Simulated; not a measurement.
# C (110): a search for reconstruction, part 4 of 4

The task, for C: test whether the (110) surface reconstructs in a wider cell.

DFT PBEsol, scalar-relativistic, plane waves, PAW. The steps go on from the part before.

**6. Upper atoms moved at random, then relaxed**

Random moves of the top atoms let the surface leave its symmetric shape.

input.yaml reads:

```yaml
crystal:
  lattice:
    - [2.5129226041, 0.0, 0.0]
    - [0.0, 7.1076184558, 0.0]
    - [0.0, 0.0, 21.2823065103]
  atoms:
    - { symbol: C, position: [0.5, 0.5, 0.3524054123] }
    - { symbol: C, position: [0.5, 0.0, 0.3524054123] }
    - { symbol: C, position: [0.0, 0.625, 0.3524054123] }
    - { symbol: C, position: [0.0, 0.125, 0.3524054123] }
    - { symbol: C, position: [0.0, 0.75, 0.4114432474] }
    - { symbol: C, position: [0.0, 0.25, 0.4114432474] }
    - { symbol: C, position: [0.5, 0.875, 0.4114432474] }
    - { symbol: C, position: [0.5, 0.375, 0.4114432474] }
    - { symbol: C, position: [0.4804606572, -0.0013184001, 0.4698500197] }
    - { symbol: C, position: [0.5093308457, 0.5010250101, 0.4711363157] }
    - { symbol: C, position: [-0.0064538242, 0.1249068942, 0.4683465762] }
    - { symbol: C, position: [0.0051135476, 0.6239062294, 0.4690574494] }
    - { symbol: C, position: [-0.0045259867, 0.2385838556, 0.531459267] }
    - { symbol: C, position: [-0.0183216229, 0.7501205707, 0.5296326897] }
    - { symbol: C, position: [0.4818643941, 0.377584161, 0.5291476434] }
    - { symbol: C, position: [0.4860682079, 0.8793360254, 0.5280351072] }
    - { symbol: C, position: [0.5365499372, 0.5029472491, 0.5962470561] }
    - { symbol: C, position: [0.4815819003, -0.0151124723, 0.5704780851] }
    - { symbol: C, position: [0.1118808171, 0.6432618881, 0.5980162771] }
    - { symbol: C, position: [-0.0502885102, 0.1105906013, 0.587937194] }
    - { symbol: C, position: [0.1674042151, 0.7704644194, 0.6105915868] }
    - { symbol: C, position: [0.0404168673, 0.2672768505, 0.648389217] }
    - { symbol: C, position: [0.4482798698, 0.8852393836, 0.6667487063] }
    - { symbol: C, position: [0.5979150581, 0.2951932369, 0.6304279292] }
basis:
  ecutwfc: 420
kpoints:
  mp_grid: { grid: [11, 4, 1] }
hamiltonian:
  xc: pbesol
scf:
  occupations: { method: gaussian, width: 0.05 }
output:
  forces: true
  eigenvalues: true
  write_density: true
  write_potential: true
  elf: true
  volumetric_format: npy
relax:
  adjacent_minimum: "off"
  f_tol: 0.02
  max_steps: 90
  constraints: [{ sites: [0, 1, 2, 3, 4, 5, 6, 7] }]
efield:
  axis: 3
  dipole_correction: true
  ramp_width: 0.04
```

Run with:

```
$ dft run input.yaml --threads 4 --pin off --max-ram 10240MiB --backend cpu --events-out ev --progress --plain --runs-dir out
```

Log:

```text
Warning: RAYON_NUM_THREADS=4 ignored (pool sized by the plan → 4); use --threads N
Engine: dft, x86_64-unknown-linux-gnu
Pseudopotentials: kind: paw
Pseudopotential: C, paw, valence charge 4, recommended cutoff 420 eV (normal), C.paw
Functional definition: PBEsol
  exchange = pbesol_x
  correlation = pbesol_c
Crystal: 24 atoms, lattice volume = 380.121 Å³
Basis set: ecut = 420 eV, 7465 PW (Γ), exchange–correlation on 36×96×288 points (8 copies of the dense FFT grid, shifted against one another)
Bands: 72, of which v1, the nominal top of the filled ones, is band 48 counted from 1 (47 counted from 0)
Symmetry: 1 space group operations
Space group: P1 (ITA 1), of the structure as read, at distance tolerance 7.2e-5 Å
k-points: 23 of 44 (time reversal used)
Non-local potential: C, projectors of the file, l = 0: 2, l = 1: 2, l = 2: 1
PAW form: soft (Blöchl's): semilocal exchange-correlation on the pseudo side does not see the compensation charge
PAW frozen core: C, regenerated for the run's functional, and the local potential with it (the file was generated under x = pbe(κ = 0.804, μ = 0.2195149727645171), c = pbe(β = 0.06672455060314922))
PAW one-centre angular grid: C, 110 points (default); XC on 64 Gauss nodes
Initial density: superposition of atomic densities (neutral atoms: chi_scale 0, normalization atom), corrected by the library's trained network
Initial wavefunctions: pseudopotential atomic-orbital guess
Functional: x = pbesol(κ = 0.804, μ = 0.12345679012345678), c = pbesol(β = 0.046)
SCF iter   1: F=—  HF=-5880.165644 eV  |F-HF|=—  |Δ(HF+E_count)|=         —  Δρ=1.69e-2  dr2=6.67e0  ethr=1.77e-3  p=-0.048 e·Å  D=-2.28e-2 V/Å  ΔV_dip=0.48 eV  dr2_dipole=2.24e0  V_vac-E_F(+/−)=5.65/5.17 eV  ⟨swp⟩=12.0  Hψ=12051  notcnv=0  defer=284
efield: sawtooth ramp at fractional position 0.9896 (placed from the atoms, in the widest stretch of the axis that holds none; the zero of the levels goes with the place), width 0.0400; the density the first Hamiltonian is built on has a dipole p = -0.048 e·Å; the dipole correction subtracts the counter field D = -2.28e-2 V/Å, which shifts the + side's vacuum level by +0.48 eV against the − side's; the planar-averaged density in the ramp window peaks in size at 1.8e-5 e/Å³
preconditioner: auto → LDOS  [metal: Δε(μ)=0.035 eV  Ē_g=14.712 eV  σ=0.050 eV  W_gap=0.38  n_scr=58 (ndim 8)  ℏωp=18.7 eV  f_vac=0.558  D(μ)=6.18/eV (n_scr^D=28)  β→1.0]
SCF iter   2: F=—  HF=-5879.740653 eV  |F-HF|=—  |Δ(HF+E_count)|=   4.25e-1  Δρ=7.59e-3  dr2=5.26e-1  ethr=1.77e-3  p=0.065 e·Å  D=3.10e-2 V/Å  ΔV_dip=-0.66 eV  dr2_dipole=1.42e-1  V_vac-E_F(+/−)=5.09/5.75 eV  ⟨swp⟩=3.1  Hψ=2877  notcnv=0  defer=406
SCF iter   3: F=—  HF=-5879.711091 eV  |F-HF|=—  |Δ(HF+E_count)|=   2.96e-2  Δρ=4.20e-3  dr2=1.95e-1  ethr=5.47e-4  p=0.083 e·Å  D=3.97e-2 V/Å  ΔV_dip=-0.84 eV  dr2_dipole=1.67e-2  V_vac-E_F(+/−)=5.08/5.92 eV  ⟨swp⟩=2.6  Hψ=2206  notcnv=0  defer=406
SCF iter   4: F=—  HF=-5879.686265 eV  |F-HF|=—  |Δ(HF+E_count)|=   2.48e-2  Δρ=1.41e-3  dr2=1.44e-2  ethr=2.03e-4  p=0.096 e·Å  D=4.55e-2 V/Å  ΔV_dip=-0.97 eV  dr2_dipole=8.50e-4  V_vac-E_F(+/−)=5.01/5.98 eV  ⟨swp⟩=2.4  Hψ=2178  notcnv=0  defer=406
SCF iter   5: F=—  HF=-5879.684973 eV  |F-HF|=—  |Δ(HF+E_count)|=   1.29e-3  Δρ=5.82e-4  dr2=2.21e-3  ethr=1.50e-5  p=0.099 e·Å  D=4.70e-2 V/Å  ΔV_dip=-1.00 eV  dr2_dipole=7.60e-5  V_vac-E_F(+/−)=5.02/6.02 eV  ⟨swp⟩=2.1  Hψ=2329  notcnv=0  defer=406
SCF iter   6: F=—  HF=-5879.685264 eV  |F-HF|=—  |Δ(HF+E_count)|=   2.91e-4  Δρ=2.29e-4  dr2=3.25e-4  ethr=2.30e-6  p=0.100 e·Å  D=4.78e-2 V/Å  ΔV_dip=-1.02 eV  dr2_dipole=5.36e-6  V_vac-E_F(+/−)=5.02/6.04 eV  ⟨swp⟩=2.3  Hψ=2435  notcnv=0  defer=406
SCF iter   7: F=—  HF=-5879.685289 eV  |F-HF|=—  |Δ(HF+E_count)|=   2.55e-5  Δρ=9.14e-5  dr2=4.46e-5  ethr=3.39e-7  p=0.101 e·Å  D=4.79e-2 V/Å  ΔV_dip=-1.02 eV  dr2_dipole=5.75e-7  V_vac-E_F(+/−)=5.02/6.04 eV  ⟨swp⟩=2.2  Hψ=2268  notcnv=0  defer=406
SCF iter   8: F=—  HF=-5879.685299 eV  |F-HF|=—  |Δ(HF+E_count)|=   9.96e-6  Δρ=3.96e-5  dr2=1.05e-5  ethr=1.04e-8  p=0.101 e·Å  D=4.80e-2 V/Å  ΔV_dip=-1.02 eV  dr2_dipole=3.68e-7  V_vac-E_F(+/−)=5.02/6.04 eV  ⟨swp⟩=33.7  Hψ=22917  notcnv=0
SCF iter   9: F=-5879.685303 eV  HF=-5879.685303 eV  |F-HF|=3.99e-7  |Δ(HF+E_count)|=   3.27e-6  Δρ=1.42e-5  dr2=1.26e-6  ethr=1.04e-8  p=0.101 e·Å  D=4.80e-2 V/Å  ΔV_dip=-1.02 eV  dr2_dipole=3.77e-8  V_vac-E_F(+/−)=5.02/6.04 eV  ⟨swp⟩=19.5  Hψ=16144  notcnv=0
SCF 1 converged in 9 iterations: F = -5879.685303 eV  dr2 = 1.26e-6
relax step   1: F+E_penalty+E_count = -5879.68530300 eV  Δ(F+E_penalty+E_count) = +0.000e0 eV  max|allowed force component| = 6.468e1 eV/Å  Δτ_max = 0.0000 Å  (9 SCF iters, dr2 threshold 1.00e-5 eV, accepted)
[... from here on, the SCF cycles and remarks between the steps are left out ...]
relax step   2: F+E_penalty+E_count = -5896.39219776 eV  Δ(F+E_penalty+E_count) = -1.671e1 eV  max|allowed force component| = 1.111e1 eV/Å  Δτ_max = 0.1990 Å  (8 SCF iters, dr2 threshold 1.00e-4 eV, accepted)
relax step   3: F+E_penalty+E_count = -5900.60692737 eV  Δ(F+E_penalty+E_count) = -4.215e0 eV  max|allowed force component| = 5.710e0 eV/Å  Δτ_max = 0.1977 Å  (7 SCF iters, dr2 threshold 1.00e-4 eV, accepted)
relax step   4: F+E_penalty+E_count = -5903.18850913 eV  Δ(F+E_penalty+E_count) = -2.582e0 eV  max|allowed force component| = 3.887e0 eV/Å  Δτ_max = 0.2000 Å  (8 SCF iters, dr2 threshold 1.00e-4 eV, accepted)
relax step   5: F+E_penalty+E_count = -5904.88143766 eV  Δ(F+E_penalty+E_count) = -1.693e0 eV  max|allowed force component| = 2.297e0 eV/Å  Δτ_max = 0.1950 Å  (8 SCF iters, dr2 threshold 1.00e-4 eV, accepted)
relax step   6: F+E_penalty+E_count = -5905.58498805 eV  Δ(F+E_penalty+E_count) = -7.036e-1 eV  max|allowed force component| = 1.798e0 eV/Å  Δτ_max = 0.2000 Å  (7 SCF iters, dr2 threshold 1.00e-4 eV, accepted)
relax step   7: F+E_penalty+E_count = -5905.83550439 eV  Δ(F+E_penalty+E_count) = -2.505e-1 eV  max|allowed force component| = 2.837e-1 eV/Å  Δτ_max = 0.1369 Å  (7 SCF iters, dr2 threshold 1.00e-4 eV, accepted)
relax step   8: F+E_penalty+E_count = -5905.84833409 eV  Δ(F+E_penalty+E_count) = -1.283e-2 eV  max|allowed force component| = 1.103e-1 eV/Å  Δτ_max = 0.0233 Å  (7 SCF iters, dr2 threshold 5.03e-6 eV, accepted)
relax step   9: F+E_penalty+E_count = -5905.84941651 eV  Δ(F+E_penalty+E_count) = -1.082e-3 eV  max|allowed force component| = 3.287e-2 eV/Å  Δτ_max = 0.0063 Å  (5 SCF iters, dr2 threshold 7.60e-7 eV, accepted)
relax step  10: F+E_penalty+E_count = -5905.84946990 eV  Δ(F+E_penalty+E_count) = -5.339e-5 eV  max|allowed force component| = 6.294e-3 eV/Å  Δτ_max = 0.0016 Å  (5 SCF iters, accepted)
WARN: The output density's exchange-correlation potential varies sharply where the density is thin. Do not read a vacuum level from v_tot or v_xc, or from such a field of the output density. On a cell that repeats whose density bears no net charge and no dipole along the vacuum's axis use v_es (v_loc + v_h of the components); under efield.dipole_correction with no amplitude use v_es + v_field, which holds any external_charges[].barrier, or the levels of the report's work_function block, which leave it out; under a non-zero efield.amplitude the vacuum is tilted and has no level; on a cell that repeats and bears such a dipole with no correction it is tilted too, and efield.dipole_correction with no amplitude gives each side of its ramp a level where efield: is served; in a cell that repeats whose density bears a net charge (total_charge, or a fill off its count) it is curved and has none; of a slab under crystal.periodic whose density bears no net charge use v_es, which has a level on each side, short of where the two are joined; of another it falls or rises all the way out and has none; of a slab beside external_charges read slab_vacuum_level instead, which it has where they leave it neutral. The grid or the basis barely resolves most such structure, and the values can differ between equally converged runs; as a rule a tighter scf.convergence.dr2_threshold does not remove it. Where the density itself ripples (under the LDA too) a higher basis.ecutwfc lessens it. The files hold the spikes' plane waves up to the density's cutoff. Files: v_tot_of_output_density and the like, and their columns of v_z.tsv (output.write_potential); v_xc_of_output_density and the like, and their columns of v_comp_z.tsv (output.write_potential_components). Measured: with its Gaussian average of σ = 0.25 Å subtracted twice, the exchange-correlation potential is over 0.1 eV at 141 of the grid points where the equally averaged density (valence and model cores) is under 1e-3 e/Å³, and 0.208 eV at the most among them, at an averaged density of 2.7e-7 e/Å³. The input density's (outcome.potential() and, of a run that writes arrays, v_tot and v_xc) is over 0.1 eV, so measured, at 761 points of its own thin density, 0.281 eV at the most. See output.write_potential in the manual, Limitations
SCF converged after 5 iterations
Free energy (F): -5905.849470 eV
Harris-Foulkes:  -5905.849470 eV  (|F-HF|=1.52e-7)
Internal energy: -5905.843521 eV  (E = F + TS)
E sigma→0 (E₀):  -5905.846495 eV
Entropy (-TS):   -0.005949 eV (-0.248 meV/atom)
Fermi energy:    1.120114 eV
Dipole field:    D = 0.029583 V/Å  (p = 0.062143 e·Å, saw-weighted, corrected)
Work function:   Φ+ = 5.4773 eV   Φ− = 6.1069 eV
Levels:          The Fermi level and band energies are counted from a zero that moves with the ramp; work functions are not
--- Per-component energies (eV) ---
  E_band       = -754.016708
  E_kinetic    = 2186.186196
  E_local      = -71768.539900  (includes V_loc(G=0)·N_el)
  E_nonlocal   = 645.195857
  E_hartree    = 34886.684086
  E_xc         = -1149.310668
  E_vxc        = -1429.939800  (∫ρ·V_xc dr)
  E_paw        = -2286.654455  (= ΣΔE_a)
  E_vpaw       = -160.935176  (= ΣTr[D̂ρ^β])
  E_aug_tail   = 0.000202  (compensation charges beyond the density's cutoff)
  E_efield     = 0.000919  (sawtooth field / dipole correction)
  E_vefield    = 0.652380  (∫n·V_field dr)
  E_ewald      = 31580.087830
  E_core_change = 0.506412  (= ΣΔE_core)
  E_smearing   = -0.005949  (= −TS)
  E_closure    = 0.000000  (closes the sum)
  Σ components = -5905.849470   (vs F -5905.849470, Δ=0.00e0)
--- Forces (eV/Å), atoms counted from 1 ---
  atom   1  C      0.00000745     4.45989023     1.16709848
  atom   2  C     -0.00000891     4.45980802     1.16713966
  atom   3  C      0.00000438    -4.45981635     1.16689683
  atom   4  C     -0.00000706    -4.45988776     1.16721007
  atom   5  C      0.00002817     1.01449502    -1.16768089
  atom   6  C     -0.00004506     1.01350729    -1.16644332
  atom   7  C     -0.00003907    -1.01336551    -1.16717091
  atom   8  C      0.00002531    -1.01395067    -1.16665374
  atom   9  C      0.00011654     0.00017535    -0.00176646
  atom  10  C      0.00000251    -0.00213514    -0.00036604
  atom  11  C      0.00017404     0.00187789    -0.00264736
  atom  12  C     -0.00002776    -0.00121267     0.00069864
  atom  13  C     -0.00023225     0.00064734    -0.00000671
  atom  14  C      0.00013808     0.00094700     0.00435389
  atom  15  C     -0.00004213    -0.00065537    -0.00047954
  atom  16  C     -0.00017873    -0.00166016     0.00457141
  atom  17  C     -0.00017397     0.00325280     0.00237967
  atom  18  C      0.00007778     0.00409855     0.00052091
  atom  19  C      0.00013973    -0.00427183    -0.00260609
  atom  20  C     -0.00018945    -0.00223633     0.00357842
  atom  21  C      0.00041516    -0.00599457    -0.00183060
  atom  22  C     -0.00017105     0.00063955     0.00226237
  atom  23  C     -0.00043810     0.00614795    -0.00629384
  atom  24  C      0.00042314    -0.00034355    -0.00265075
  max |Σ_I F_I| component: 1.14e-4 eV/Å
--- Band table (eV; the first three rows and the last of 23) ---
  k-point 0: bands = ["-20.6914", "-19.3085", "-18.5042", "-18.3246", "-17.1608", "-17.0530", "-16.9819", "-15.3049", "-14.9437", "-14.2709", "-12.3308", "-11.9868", "-11.8833", "-11.0819", "-10.9851", "-10.6455", "-8.4183", "-8.1266", "-7.9836", "-7.8715", "-7.5316", "-5.8593", "-5.5071", "-5.2758", "-5.2576", "-4.8293", "-4.7944", "-4.7507", "-4.1667", "-3.6765", "-3.1956", "-3.1198", "-3.0221", "-3.0108", "-2.8497", "-2.5984", "-2.5336", "-2.4272", "-2.2705", "-2.0054", "-1.6995", "-1.4033", "-0.5521", "-0.1145", "0.4247", "0.6903", "0.8150", "1.2925", "1.3129", "1.9527", "2.8899", "4.2832", "5.5857", "6.0920", "6.5033", "6.6214", "6.6351", "6.6928", "6.9032", "7.3897", "7.5350", "7.9231", "8.0576", "8.1309", "8.2579", "8.3458", "8.5069", "8.6655", "9.0218", "9.1725", "9.5287", "9.5290"]
[... 3 lines left out ...]
--- Relaxed structure (10 steps of the walk, 10 accepted, 0 SCFs on fresh bases) ---
  F+E_penalty+E_count = -5905.84946990 eV   max|allowed force component| = 6.294e-3 eV/Å
  atoms:
    - { symbol: C, position: [0.5, 0.5, 0.3524054123] }
    - { symbol: C, position: [0.5, 0.0, 0.3524054123] }
    - { symbol: C, position: [0.0, 0.625, 0.3524054123] }
    - { symbol: C, position: [0.0, 0.125, 0.3524054123] }
    - { symbol: C, position: [0.0, 0.75, 0.4114432474] }
    - { symbol: C, position: [0.0, 0.25, 0.4114432474] }
    - { symbol: C, position: [0.5, 0.875, 0.4114432474] }
    - { symbol: C, position: [0.5, 0.375, 0.4114432474] }
    - { symbol: C, position: [0.4999973344845062, 0.0010115036446032533, 0.4705511567838585] }
    - { symbol: C, position: [0.5000012625535164, 0.5010183737993473, 0.4705489380204245] }
    - { symbol: C, position: [-2.583545502096486e-6, 0.12398561318119765, 0.4705519010234193] }
    - { symbol: C, position: [9.329071211883021e-7, 0.6239911599943078, 0.47054749600582396] }
    - { symbol: C, position: [5.348935257418507e-6, 0.25059683527312804, 0.5292224054960942] }
    - { symbol: C, position: [-1.152613406105603e-6, 0.7505926874709583, 0.5292170895246204] }
    - { symbol: C, position: [0.5000037974922821, 0.37441468368180725, 0.5292248407341003] }
    - { symbol: C, position: [0.500001293184149, 0.8743984041357901, 0.5292170160627777] }
    - { symbol: C, position: [0.49999925806857315, 0.5048812031061793, 0.5898642310983252] }
    - { symbol: C, position: [0.5000035679136767, 0.004848500545157334, 0.5898591910572086] }
    - { symbol: C, position: [-2.2438154189792042e-6, 0.620141972754678, 0.5898702689884975] }
    - { symbol: C, position: [4.631216980733367e-6, 0.12010636848289269, 0.5898520583851086] }
    - { symbol: C, position: [-1.5945158550452978e-6, 0.7648103498435058, 0.6394065491610584] }
    - { symbol: C, position: [-2.891269448489362e-6, 0.26477666213689827, 0.6393826544927903] }
    - { symbol: C, position: [0.5000054167831499, 0.860214698816309, 0.639416742967124] }
    - { symbol: C, position: [0.4999917518472521, 0.36020033808659474, 0.6394001765306278] }
```

It took 4 min on 4 threads of Intel Xeon Platinum 8259CL at 2.50GHz (Skylake/Cascade Lake), shared host; peak memory 1.2 GiB.

Relaxation path:

```csv
step,E - E(step 1) (eV/cell),largest force component (eV/Å)
1,0.0000,64.6801
2,-16.7069,11.1127
3,-20.9216,5.7100
4,-23.5032,3.8868
5,-25.1961,2.2968
6,-25.8997,1.7984
7,-26.1502,0.2837
8,-26.1630,0.1103
9,-26.1641,0.0329
10,-26.1642,0.0063
```

Step 1 is the start.

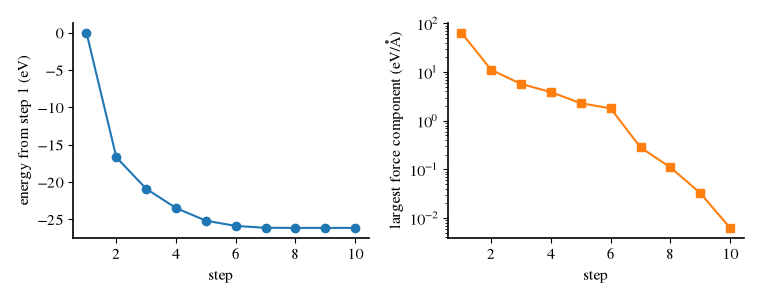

Energy and largest force along the relaxation.

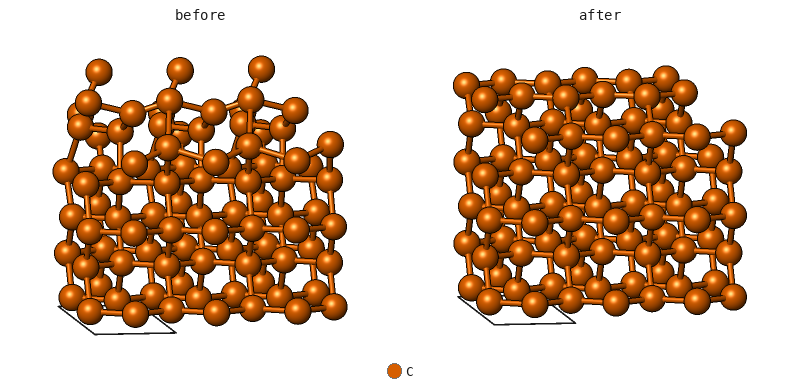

Before and after, at one scale.

Read from this run: work function 5.48 eV (top face), 6.11 eV (bottom face); dipole along +c 0.062 e·Å per cell.

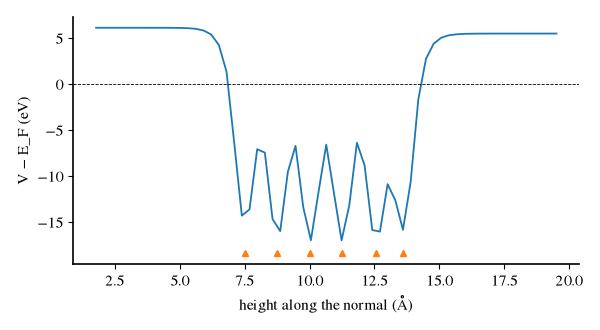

Plane-averaged electrostatic potential energy of an electron across the slab, counted from the Fermi level; triangles mark the atomic planes. The flat parts are the vacuum levels.

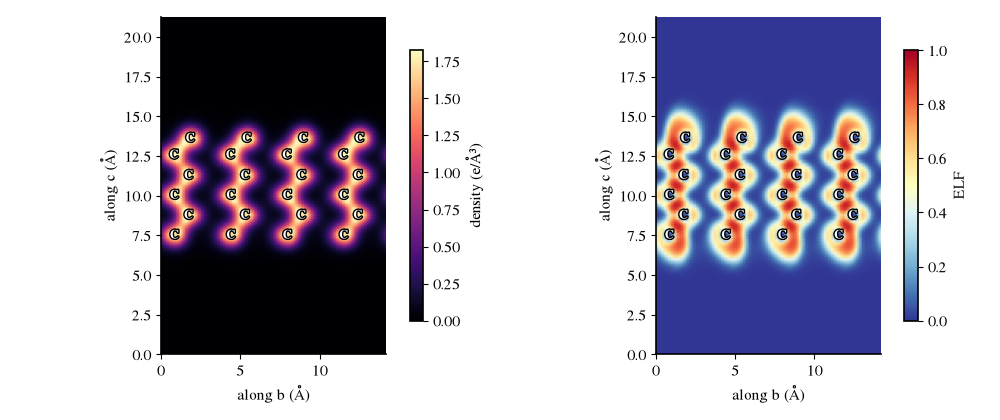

Density (left) and ELF (right) in a lattice plane of the grid's cell (edges 7.11 and 21.28 Å, at 0.000 of the third edge), which holds C. Only atoms in the plane are labelled. Both are smooth fields of the valence electrons: close to the nuclei they are not physical.

The highest ELF values outside the cores: 0.95 on the C–C line, 0.7 Å from C; 0.85 beside C, off the lines to its neighbours, 0.8 Å from C.

**7. The ends compared**

| start | energy from the symmetric end (eV/cell) | per area of the upper face (J/m²) | work function, top (eV) | gap |
| --- | --- | --- | --- | --- |
| symmetric | 0.000 | 0.000 | 5.48 | none (metal or semimetal) |
| shaken 1 | 0.000 | 0.000 | 5.48 | none (metal or semimetal) |
| shaken 2 | 0.000 | 0.000 | 5.48 | none (metal or semimetal) |

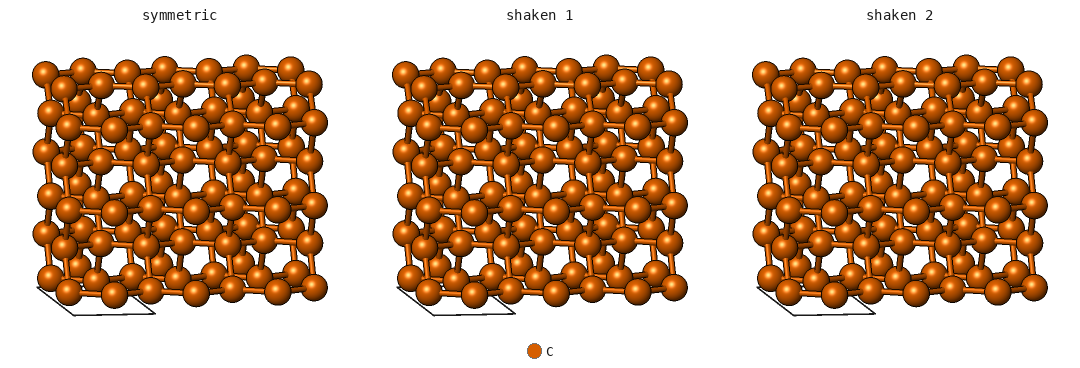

The relaxed ends from the side. 3×1 surface cells are drawn, with atoms on the cell's edges repeated; the outline under the slab is one cell, and the vacuum is left out.

**8. Summary of results**

The summary covers parts 1 to 4.

| quantity | value |
| --- | --- |
| lowest end against the symmetric one | 0.000 eV/cell |

The 2 shaken starts that finished end within 0.000 eV of the symmetric one: no reconstruction was found in this cell. A reconstruction of another period cannot show in this cell.
